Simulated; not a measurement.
# AlAs seen along its three axes

AlAs (space group P6₃mc, No. 186), with a = 3.971 Å and c = 6.529 Å. This is the relaxed structure, by LDA.

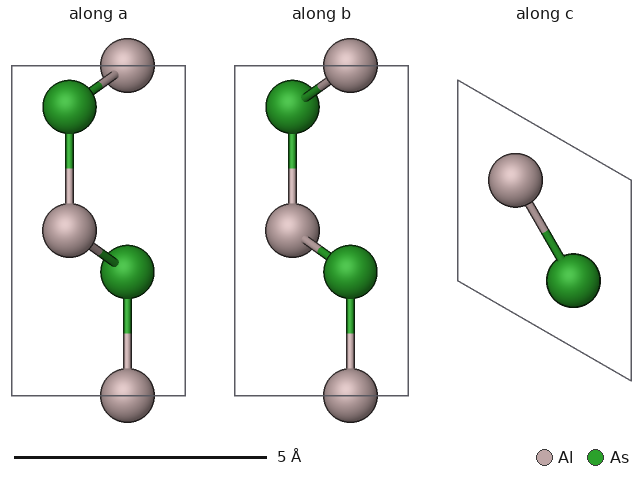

Down c the outline of the cell is a rhombus with angles of 60° and 120°, 3.97 Å on a side. The other two views show the cell's height c = 6.53 Å.

Atoms that lie behind one another merge in such a view: the 5 balls drawn show at 5 places down a, 5 places down b and 2 places down c.

This is not the usual form of AlAs, which has the space group F4̄3m.

The run (cell relaxation, LDA, AlAs, 4 atoms, k-mesh 9×9×4, cutoff 420 eV) took 4 s on 4 threads of Arm Neoverse V1, shared host.
